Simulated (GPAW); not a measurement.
# Core-hole calculation of the Mg K edge in LiMg (P-6m2), part 2 of 3

Aim: the near-edge shape at the Mg K edge of LiMg (P-6m2), and what the core hole does to it.

GPAW 26.7.0; X-ray absorption from dipole matrix elements to empty bands, plane-wave PAW LDA.

So far. Step 2 (The field without a hole): The mesh shows no gap, so the system is treated as a metal and the core electron is put at the Fermi level (neutral cell). Step 3 (Spectrum without a core hole, Mg atom 1): Main maxima below 24 eV (height): 0.4 eV (0.74), 2.0 eV (0.74), 2.9 eV (0.76), 4.9 eV (0.84), 11.0 eV (1.33) and 14.7 eV (1.35). A K edge sees empty p states on the absorber.

### Step 5. Spectrum with XCH, Mg atom 1

The holes are 7.4 Å apart. In GPAW the data set carries the hole's charge, so charge=0 means a charged cell and charge=-1 a neutral one. The excited electron is kept in the cell, where it fills the lowest empty states and screens the hole. After the field has converged, empty bands are computed with the density fixed and the dipole matrix elements are summed.

xas.py reads:

```python
import numpy as np
from ase import Atoms
from ase.parallel import parprint, paropen
from gpaw import GPAW, PW, FermiDirac, Mixer, MixerDif, setup_paths
from gpaw.test import gen
setup_paths.insert(0, '.')
gen('Mg', name='fch1s', xcname='LDA', corehole=(1, 0, 1), write_xml=True)
from gpaw.mpi import world
world.barrier()

atoms = Atoms('Mg8Li8',
    cell=[[-4.66274628, -2.69203782, -5.02546768],
     [4.66274628, 2.69203782, -5.02546768],
     [3.10849752, -5.38407564, 5.02546768]],
    scaled_positions=[[0.58333333, 0.91666667, 0],
     [0.83333333, 0.16666667, 0.5],
     [0.08333333, 0.41666667, 0],
     [0.33333333, 0.66666667, 0.5],
     [0.70833333, 0.54166667, 0.75],
     [0.95833333, 0.79166667, 0.25],
     [0.20833333, 0.04166667, 0.75],
     [0.45833333, 0.29166667, 0.25],
     [0, 0, 0],
     [0.25, 0.25, 0.5],
     [0.5, 0.5, 0],
     [0.75, 0.75, 0.5],
     [0.125, 0.625, 0.75],
     [0.375, 0.875, 0.25],
     [0.625, 0.125, 0.75],
     [0.875, 0.375, 0.25]],
    pbc=True)
atoms.calc = calc = GPAW(legacy_gpaw=True, mode=PW(500), xc='LDA', setups={0: 'fch1s'},
    kpts={'size': (4, 4, 4), 'gamma': True}, occupations=FermiDirac(0.1),
    charge=-1, mixer=Mixer(0.1, 5, 50), maxiter=150,
    convergence={'density': 0.0001}, txt='scf.txt')
energy = atoms.get_potential_energy() + calc.get_reference_energy()
ef = calc.get_fermi_level()
out = dict(energy=energy, fermi=ef, forces=atoms.get_forces().tolist())
parprint(f'all-electron energy {energy:.4f} eV, Fermi level {ef:.4f} eV')
ev = np.array([[calc.get_eigenvalues(k, s) for k in range(len(calc.get_ibz_k_points()))] for s in range(calc.get_number_of_spins())])
out['homo'], out['lumo'], out['counts'] = ev[ev < ef].max(), ev[ev > ef].min(), sorted(set((ev < ef).sum((0, 2)).tolist()))
out['filled'] = (ev[:, 0] < ef).sum(1).tolist()

from ase.units import Ha
from gpaw.xas import dipole_matrix_elements
nb = int(calc.get_number_of_electrons() / 2) + 202
top, nb = nb, nb + 8 + nb // 12
nscf = calc.fixed_density(kpts={'size': (5, 5, 5), 'gamma': True}, nbands=nb,
    convergence={'bands': top, 'eigenstates': 1e-5}, maxiter=60, txt='nscf.txt')
cell = atoms.cell.array
ops = [cell.T @ U.T @ np.linalg.inv(cell.T) for U in nscf.wfs.kd.symmetry.op_scc]
E = np.arange(-6, 34, 0.1)
fwhm = np.interp(E, [4, 25], [0.9, 3.5])
Y, X, zero, highest = 0, 0, 1e9, 1e9
for spin in range(nscf.get_number_of_spins()):
    wfs = nscf.wfs
    A = dipole_matrix_elements(wfs.setups[0])
    eps = np.zeros((wfs.kd.nibzkpts, nb))
    d = np.zeros((3, A.shape[1], wfs.kd.nibzkpts, nb), complex)
    for kpt in wfs.kpt_u:
        if kpt.s == spin and 0 in kpt.P_ani:
            eps[kpt.k] = kpt.eps_n * Ha
            d[:, :, kpt.k] = (kpt.weight * wfs.nspins / 2) ** 0.5 * np.inner(A, kpt.P_ani[0])
    world.sum(eps)
    world.sum(d)
    T = np.einsum('amkn,bmkn->abkn', d, d.conj()).real
    T = sum(np.einsum('ai,ijkn,bj->abkn', R, T, R) for R in ops) / len(ops)
    empty = eps > ef
    zero, highest = min(zero, eps[empty].min()), min(highest, eps[:, top - 1].min())
    lines = [(eps, T, empty)] if spin == 0 else lines + [(eps, T, empty)]
for eps, T, empty in lines:
    f = np.einsum('aakn->akn', T).reshape(3, -1)
    x = eps.ravel() - zero
    w = np.interp(x, E, fwhm) / 2.35482
    g = np.exp(-0.5 * ((E[:, None] - x) / w) ** 2) / (w * (2 * np.pi) ** 0.5)
    Y = Y + (f * empty.ravel()) @ g.T
    X = X + (f * ~empty.ravel()) @ g.T
out.update(E=E.round(2).tolist(), xas=Y.tolist(), xes=X.tolist(), zero=zero, valid=highest - zero, nk=len(eps), nb=nb)
for i in range(0, len(E), 10):
    parprint(f'{E[i]:7.2f}', *(f'{v:10.3e}' for v in Y[:, i]))
import json
with paropen('out.json', 'w') as f:
    json.dump(out, f)
```

Started as:

```
OMP_NUM_THREADS=1 mpirun -n 4 gpaw python xas.py
```

Numbers of over 12 decimals in the logs are rounded to 6 here.

Log:

```text
Input parameters:
  charge: -1
  convergence: {density: 0.0001}
  kpts: {gamma: True,
         size: (4, 4, 4)}
  maxiter: 150
  mixer: {backend: pulay,
          beta: 0.1,
          method: separate,
          nmaxold: 5,
          weight: 50}
  mode: {ecut: 500.0,
         name: pw}
  occupations: {fixmagmom: False,
                name: fermi-dirac,
                width: 0.1}
  setups: {0: fch1s}

Initialize ...

[... PAW data sets ...]

Reference energy: -43698.916543  # eV

Spin-paired calculation

[... convergence settings ...]
Symmetries present (total): 2
  [... symmetry matrices ...]

64 k-points: 4 x 4 x 4 Monkhorst-Pack grid + [1/8,1/8,1/8]
24 k-points in the irreducible part of the Brillouin zone
       k-points in crystal coordinates                weights
   0:     0.00000000    0.00000000    0.00000000          1/64
   1:     0.00000000    0.00000000    0.25000000          2/64
   2:     0.00000000    0.00000000    0.50000000          1/64
   3:     0.00000000    0.25000000    0.00000000          4/64
   4:     0.00000000    0.25000000    0.50000000          4/64
   5:     0.00000000    0.50000000    0.25000000          2/64
   6:     0.00000000    0.50000000    0.50000000          2/64
   7:     0.25000000   -0.25000000    0.00000000          2/64
   8:     0.25000000   -0.25000000    0.25000000          4/64
   9:     0.25000000   -0.25000000    0.50000000          2/64
          ...
  23:     0.50000000    0.50000000    0.50000000          1/64

Wave functions: Plane wave expansion
  Cutoff energy: 500.000 eV
  Number of coefficients (min, max): 8514, 8572
  Pulay-stress correction: 0.000000 eV/Ang^3 (de/decut=0.000000)
  Using FFTW library
  Wavefunction extrapolation:
    Improved wavefunction reuse through dual PAW basis

Occupation numbers: Fermi-Dirac:
  width: 0.1000  # eV

Eigensolver
   Davidson(niter=2)

Densities:
  Coarse grid: 42*42*42 grid
  Fine grid: 84*84*84 grid
  Total Charge: 0.000000

Density mixing:
  Method: separate
  Backend: pulay
  Linear mixing parameter: 0.1
  old densities: 5
  Width of damping distribution: 1.1
  Damping of long wavelength oscillations: 50

[... Hamiltonian set-up ...]
Number of atoms: 16
Number of atomic orbitals: 96
Number of bands in calculation: 58
Number of valence electrons: 89
Bands to converge: occupied

... initialized

Initializing position-dependent things.

Density initialized from atomic densities
Creating initial wave functions:
  58 bands from LCAO basis set

              LMg

                Li      Li
           Li     Mg
             Mg      Mg

        Mg    LMg     Li

         Li     Li
                  Mg
             Mg

Atomic positions and initial magnetic moments

Positions:
   0 Mg     1.554249    0.897346   -7.538202    ( 0.0000,  0.0000,  0.0000)
   1 Mg    -1.554249   -4.486730   -2.512734    ( 0.0000,  0.0000,  0.0000)
   2 Mg     1.554249    0.897346   -2.512734    ( 0.0000,  0.0000,  0.0000)
   3 Mg     3.108498   -1.794692   -2.512734    ( 0.0000,  0.0000,  0.0000)
   4 Mg     1.554249   -4.486730   -2.512734    ( 0.0000,  0.0000,  0.0000)
   5 Mg     0.000000   -1.794692   -7.538202    ( 0.0000,  0.0000,  0.0000)
   6 Mg     1.554249   -4.486730    2.512734    ( 0.0000,  0.0000,  0.0000)
[...]
13 Li     3.108498    0.000000   -5.025468    ( 0.0000,  0.0000,  0.0000)
  14 Li    -0.000000   -5.384076    0.000000    ( 0.0000,  0.0000,  0.0000)
  15 Li    -1.554249   -2.692038   -5.025468    ( 0.0000,  0.0000,  0.0000)

Unit cell:
           periodic     x           y           z      points  spacing
  1. axis:    yes   -4.662746   -2.692038   -5.025468    42     0.1506
  2. axis:    yes    4.662746    2.692038   -5.025468    42     0.1506
  3. axis:    yes    3.108498   -5.384076    5.025468    42     0.1480

  Lengths:   7.365025   7.365025   7.994145
  Angles:  115.400946 115.400946  93.946110

Effective grid spacing dv^(1/3) = 0.1656

iter:   1   -45.282851
iter:   2   -42.659461   -0.62  -1.08
iter:   3   -40.720422   -0.77  -1.23
iter:   4   -40.620800   -1.72  -1.54
iter:   5   -40.536237   -2.24  -1.71
iter:   6   -40.537812   -2.47  -1.87
iter:   7   -40.511183c  -3.21  -2.29
iter:   8   -40.509860c  -4.30  -2.86
iter:   9   -40.509270c  -4.84  -3.04
iter:  10   -40.509243c  -5.50  -3.36
iter:  11   -40.509159c  -5.93  -3.50
iter:  12   -40.509162c  -6.68  -3.92
iter:  13   -40.509162c  -7.04  -3.98
iter:  14   -40.509163c  -7.35  -4.12c
iter:  15   -40.509168c  -7.96c -4.36c

Converged after 15 iterations.

Dipole moment: (-0.576026, -0.332569, -0.930504) |e|*Ang

Energy contributions relative to reference atoms: (reference = -43698.916543)

Kinetic:         +5.065828
Potential:       +4.336038
External:        +0.000000
XC:             -49.114529
Entropy (-ST):   -0.246810
Local:           -0.673100
SIC:             +0.000000
--------------------------
Free energy:    -40.632573
Extrapolated:   -40.509168

Showing only first 2 kpts
 Kpt  Band  Eigenvalues  Occupancy
  0    42      0.76871    1.99999
  0    43      0.77754    1.99999
  0    44      1.07597    1.99981
  0    45      1.09695    1.99976

  1    42      1.25108    1.99890
  1    43      1.55419    1.97748
  1    44      1.60291    1.96359
[...]
Fermi level: 2.00168

No gap
No difference between direct/indirect transitions

Forces in eV/Ang:
  0 Mg   -0.00530   -0.00306   -0.00000
  1 Mg   -0.07616    0.14682    0.00000
  2 Mg   -0.02699   -0.01559    0.00000
  3 Mg    0.08907   -0.13937    0.00000
  4 Mg    0.15333   -0.01832    0.00000
  5 Mg    0.06080    0.14195    0.00000
  6 Mg   -0.04668   -0.13538    0.00000
[...]
13 Li   -0.10138    0.04675   -0.14539
 14 Li   -0.01020   -0.11118    0.14539
 15 Li   -0.10138    0.04675    0.14539
Scalar-relativistic atomic LDA calculation for Mg (Magnesium, Z=12)
Core hole in 1s state (1s occupation: 1.0)
450 radial gridpoints.
|------------------------------------------------|
|------------------------------------------------|
[... the atom generator's iteration count ...]

Energy contributions:
-------------------------
Kinetic:     +150.936470
XC:           -12.517816
Potential:   -289.511143
-------------------------
Total:       -151.092490

state      eigenvalue         ekin         rmax
-----------------------------------------------
1s^1.0 :   -50.674449    69.724812        0.084
2s^2.0 :    -4.035788    10.031038        0.518
2p^6.0 :    -2.903993     9.772171        0.430
3s^2.0 :    -0.536168     1.258278        2.050
3p^0.0 :    -0.343172     0.932201        2.381
-----------------------------------------------
(units: Bohr and Hartree)

Generating PAW setup
Kinetic energy of the core from tauc = 69.854286
Cutoffs:
rc(s)=2.060
rc(p)=2.050
rc(d)=1.960
rc(vbar)=2.000
rc(comp)=1.950
rc(nct)=2.060

Kinetic energy of the core states: 69.724812
Charge: 1.0
Core electrons: 1.0
Valence electrons: 10.0
Pseudo-core charge: 0.000000
Shape function alpha=2.630
Pseudo-electron charge 2.585279
state    eigenvalue         norm
--------------------------------
2s(2) :    -4.035788     0.092931
3s(2) :    -0.536168     1.052414
2p(6) :    -2.903993     0.049098
3p(0) :    -0.343172     1.000690
*d    :     0.000000
--------------------------------

Diagonalizing with gridspacing h=0.050

state   all-electron     PAW
-------------------------------
2s:      -4.035788    -4.036322
2p:      -2.903993    -2.904657
*d:                   -0.118527
*f:                   -0.020612
-------------------------------
<dir> UserWarning: Initial realspace grid (40,40,42) inconsistent with symmetries.
  warnings.warn(
<dir> UserWarning: Using symmetrized grid: (42,42,42).

  warnings.warn('Using symmetrized grid: ({},{},{}).\n'.format(*N_c))
<dir> UserWarning: Initial realspace grid (40,40,42) inconsistent with symmetries.
  warnings.warn(
<dir> UserWarning: Initial realspace grid (40,40,42) inconsistent with symmetries.
  warnings.warn(
<dir> UserWarning: Using symmetrized grid: (42,42,42).

  warnings.warn('Using symmetrized grid: ({},{},{}).\n'.format(*N_c))
<dir> UserWarning: Initial realspace grid (40,40,42) inconsistent with symmetries.
  warnings.warn(
<dir> UserWarning: Using symmetrized grid: (42,42,42).

  warnings.warn('Using symmetrized grid: ({},{},{}).\n'.format(*N_c))
<dir> UserWarning: Using symmetrized grid: (42,42,42).

  warnings.warn('Using symmetrized grid: ({},{},{}).\n'.format(*N_c))
all-electron energy -43739.4257 eV, Fermi level 2.0017 eV
[...]
31.00  8.071e-06  8.106e-06  7.181e-06
  32.00  7.523e-06  7.579e-06  7.288e-06
  33.00  6.887e-06  6.922e-06  7.057e-06
```

It took 11 min on 4 MPI ranks of Arm Neoverse V2, shared host; peak memory 1 GiB.

The Mg K spectrum, Mg atom 1, excited-electron core hole (neutral cell) (energy from the lowest empty level; intensity scaled to a mean of 1 over the first 20 eV; polarised curves are means over the symmetry-equivalent atoms):

```tsv
E (eV)	isotropic	ε ⊥ c	ε ∥ c
-2.0	0.00	0.00	0.00
-0.5	0.08	0.07	0.10
1.0	0.85	0.92	0.70
2.5	0.98	0.96	1.01
4.0	1.01	1.07	0.88
5.5	1.04	1.00	1.12
7.0	1.21	1.21	1.21
8.5	1.28	1.22	1.40
10.0	1.36	1.14	1.82
11.5	1.16	1.19	1.09
13.0	1.13	1.21	0.96
14.5	1.02	1.08	0.88
16.0	0.84	0.99	0.54
17.5	0.69	0.81	0.45
19.0	0.59	0.68	0.42
20.5	0.59	0.62	0.54
22.0	0.64	0.54	0.84
23.5	0.67	0.49	1.02
25.0	0.62	0.47	0.92
26.5	0.59	0.51	0.74
28.0	0.68	0.68	0.69
29.5	0.84	0.88	0.75
31.0	0.89	0.92	0.82
```

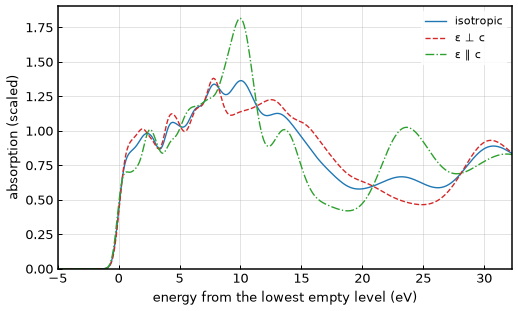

The Mg K edge, Mg atom 1, excited-electron core hole (neutral cell): main maxima at 4.4, 7.8 and 10.0 eV.

Main maxima below 24 eV (height): 2.3 eV (0.98), 4.4 eV (1.06), 7.8 eV (1.34), 10.0 eV (1.36) and 23.2 eV (0.67). 

The total-energy difference is 1307.25 eV. One term is added: -12.89 eV, since the hole is spin-paired here and a spin-polarised one costs that much less in the free atom (computed apart). The photon energy is then 1294.36 eV. The tabulated edge of the element is 1303 eV. The functional leaves an error in such absolute values: in the free atom LDA prices this hole 6.5 eV below PBE (computed apart), and PBE is itself good to a few eV.

### Step 6. Spectrum with FCH, Mg atom 1

The holes are 7.4 Å apart. In GPAW the data set carries the hole's charge, so charge=0 means a charged cell and charge=-1 a neutral one. The excited electron is left out and a uniform background balances the charge. After the field has converged, empty bands are computed with the density fixed and the dipole matrix elements are summed.

Changed against the first core-hole run: core hole to FCH.

xas.py: that of step 5 with these lines changed.

```diff
@@ -33,3 +33,3 @@
     kpts={'size': (4, 4, 4), 'gamma': True}, occupations=FermiDirac(0.1),
-    charge=-1, mixer=Mixer(0.1, 5, 50), maxiter=150,
+    charge=0, mixer=Mixer(0.1, 5, 50), maxiter=150,
     convergence={'density': 0.0001}, txt='scf.txt')
```

Log:

```text
Input parameters:
  convergence: {density: 0.0001}
  kpts: {gamma: True,
         size: (4, 4, 4)}
  maxiter: 150
  mixer: {backend: pulay,
          beta: 0.1,
          method: separate,
          nmaxold: 5,
          weight: 50}
  mode: {ecut: 500.0,
         name: pw}
  occupations: {fixmagmom: False,
                name: fermi-dirac,
                width: 0.1}
  setups: {0: fch1s}

Initialize ...

[...]
warnings.warn('Using symmetrized grid: ({},{},{}).\n'.format(*N_c))
<dir> UserWarning: Initial realspace grid (40,40,42) inconsistent with symmetries.
  warnings.warn(
<dir> UserWarning: Using symmetrized grid: (42,42,42).

  warnings.warn('Using symmetrized grid: ({},{},{}).\n'.format(*N_c))
all-electron energy -43741.4101 eV, Fermi level 1.9491 eV
[...]
32.00  7.606e-06  7.660e-06  7.289e-06
  33.00  6.956e-06  6.995e-06  7.100e-06
[key lines of the parts left out:]
Converged after 14 iterations.
Dipole moment: (-0.562166, -0.324567, -0.924431) |e|*Ang
Free energy:    -42.608678
Fermi level: 1.94906
```

The job ended after 11 min (4 MPI ranks; peak memory 1 GiB; 46 min of CPU time).

```tsv
E (eV)	first run	this run
-2.0	0.00	0.00
-1.0	0.00	0.00
0.0	0.42	0.41
1.0	0.85	0.84
2.0	0.96	0.95
3.0	0.91	0.94
4.0	1.01	0.97
5.0	1.03	1.04
6.0	1.12	1.09
7.0	1.21	1.19
8.0	1.33	1.34
9.0	1.27	1.26
10.0	1.36	1.36
11.0	1.24	1.27
12.0	1.11	1.12
13.0	1.13	1.12
14.0	1.07	1.08
15.0	0.96	0.97
16.0	0.84	0.85
17.0	0.74	0.75
18.0	0.65	0.66
19.0	0.59	0.59
20.0	0.58	0.58
21.0	0.60	0.60
22.0	0.64	0.63
23.0	0.67	0.66
24.0	0.66	0.66
25.0	0.62	0.62
26.0	0.59	0.59
27.0	0.61	0.60
28.0	0.68	0.67
29.0	0.79	0.77
30.0	0.87	0.86
31.0	0.89	0.89
32.0	0.85	0.86
```

Against the first run the r.m.s. difference is 1 %. The highest intensity below 16 eV goes from 10.0 eV (1.36) to 10.2 eV (1.36).

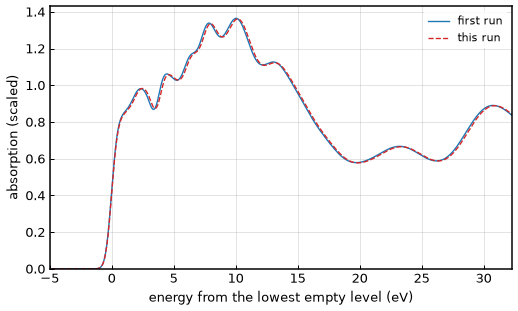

The effect of the change (core hole to FCH).

The photon energy of the zero moves by -0.03 eV.

### Step 7. Supercell without a hole, the energy reference

The cell and mesh change for the next run, so it gets a reference energy of its own.

scf.py reads:

```python
import numpy as np
from ase import Atoms
from ase.parallel import parprint, paropen
from gpaw import GPAW, PW, FermiDirac, Mixer, MixerDif, setup_paths
from gpaw.test import gen
setup_paths.insert(0, '.')
gen('Mg', name='nch1s', xcname='LDA', corehole=(1, 0, 0), write_xml=True)
from gpaw.mpi import world
world.barrier()

atoms = Atoms('Mg2Li2',
    cell=[[1.55424876, -2.69203782, 0],
     [-1.55424876, -2.69203782, 0],
     [0, 0, -10.05093536]],
    scaled_positions=[[0.33333333, 0.33333333, 0.75],
     [0.33333333, 0.33333333, 0.25],
     [0, 0, 0],
     [0, 0, 0.5]],
    pbc=True)
atoms.calc = calc = GPAW(legacy_gpaw=True, mode=PW(500), xc='LDA', setups={0: 'nch1s'},
    kpts={'size': (9, 9, 3), 'gamma': True}, occupations=FermiDirac(0.1),
    charge=0, mixer=Mixer(0.1, 5, 50), maxiter=150,
    convergence={'density': 0.0001}, txt='scf.txt')
energy = atoms.get_potential_energy() + calc.get_reference_energy()
ef = calc.get_fermi_level()
out = dict(energy=energy, fermi=ef, forces=atoms.get_forces().tolist())
parprint(f'all-electron energy {energy:.4f} eV, Fermi level {ef:.4f} eV')
ev = np.array([[calc.get_eigenvalues(k, s) for k in range(len(calc.get_ibz_k_points()))] for s in range(calc.get_number_of_spins())])
out['homo'], out['lumo'], out['counts'] = ev[ev < ef].max(), ev[ev > ef].min(), sorted(set((ev < ef).sum((0, 2)).tolist()))
out['filled'] = (ev[:, 0] < ef).sum(1).tolist()
import json
with paropen('out.json', 'w') as f:
    json.dump(out, f)
```

Started as:

```
OMP_NUM_THREADS=1 mpirun -n 4 gpaw python scf.py
```

Log:

```text
Input parameters:
  convergence: {density: 0.0001}
  kpts: {gamma: True,
         size: (9, 9, 3)}
  maxiter: 150
  mixer: {backend: pulay,
          beta: 0.1,
          method: separate,
          nmaxold: 5,
          weight: 50}
  mode: {ecut: 500.0,
         name: pw}
  occupations: {fixmagmom: False,
                name: fermi-dirac,
                width: 0.1}
  setups: {0: nch1s}

Initialize ...

[...]
2s(2) :    -2.913890     0.147237
3s(2) :    -0.175717     1.006311
2p(6) :    -1.717103     0.101380
3p(0) :    -0.050476     0.993759
*d    :     0.000000
--------------------------------

Diagonalizing with gridspacing h=0.050

state   all-electron     PAW
-------------------------------
2s:      -2.913890    -2.914469
2p:      -1.717103    -1.717995
*d:                    0.032132
*f:                    0.068122
-------------------------------
all-electron energy -11261.6834 eV, Fermi level 1.9116 eV
[key lines of the parts left out:]
Converged after 14 iterations.
Dipole moment: (-0.000000, 3.734358, -0.000000) |e|*Ang
Free energy:     -8.036801
Fermi level: 1.91156
```

It took 7.7 s on 4 MPI ranks; peak memory 0.19 GiB.

[end of part 2 of 3]

[Banner, clock and machine lines of the logs are left out without a mark of their own.]

[Logs are printed without paths, hosts, clocks, repeated set-up lines and the standing remarks that a program may print on its own settings, such as how far it seeks lower states.]

[Hosts, paths, dates, database ids (printed as entryN), source tags and the programs' standing remarks are cut or masked in the printed files.]

[Lists of maxima count a maximum above −3 eV only where it reaches 4 % of the highest in the window and stands out from its surroundings by 2 % of it (1.5 % where it reaches 55 %); shoulders and weaker maxima are passed over, and of the rest the first, up to two pre-edge ones and the few strongest are named.]
